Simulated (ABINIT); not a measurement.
# Band structure of KCl

KCl in the cubic space group Pm3̄m, a = 3.839 Å. These bands were taken from an LDA calculation by ABINIT (a plane-wave cutoff of 871 eV). Dots are the computed points. Zero is the top of the valence band.

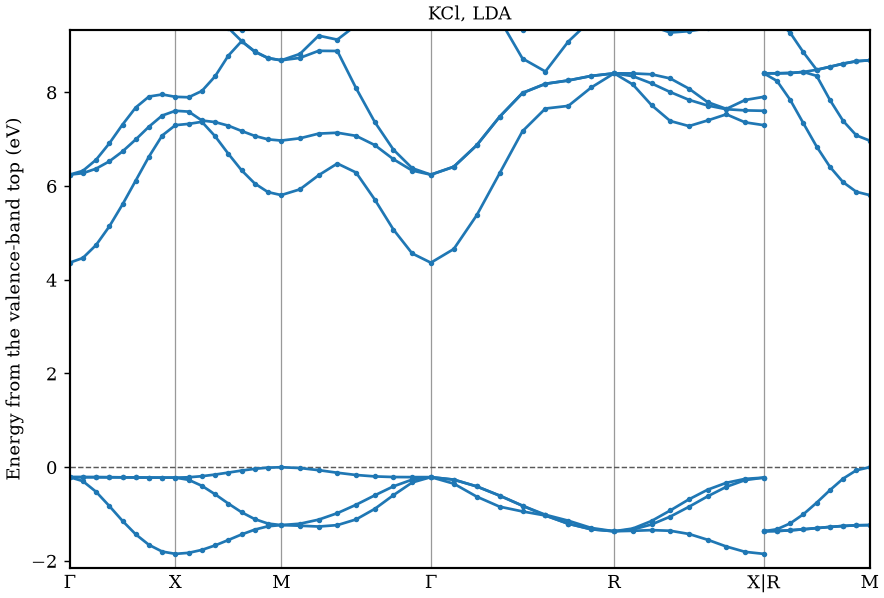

Along this path the valence-band top lies at M and the conduction-band bottom at Γ. The gap between them is 4.36 eV and indirect; the smallest vertical gap is 4.58 eV, at Γ. The uppermost set of filled bands, three in number, spans 1.8 eV on these lines. LDA as a rule gives too small a gap, so the measured one is probably larger. This is not the usual form of KCl, which has the space group Fm3̄m.

| point | highest filled (eV) | lowest empty (eV) | difference (eV) |
| --- | --- | --- | --- |
| Γ | −0.21 | 4.36 | 4.58 |
| X | −0.22 | 7.30 | 7.52 |
| M | 0.00 | 5.81 | 5.81 |
| R | −1.37 | 8.41 | 9.77 |

Measured cost of this study's runs, whether or not they are used above (ABINIT, LDA, KCl, 2 atoms, cutoff 32 Ha), all on 4 MPI ranks of Arm Neoverse V2, shared host:

| run | k-mesh | wall time |
| --- | --- | --- |
| SCF | 6×6×6 | 6.9 s |
| bands | – | 11 s |

Each time is that of one step. Some steps read the files of earlier runs, which need not all be listed here.
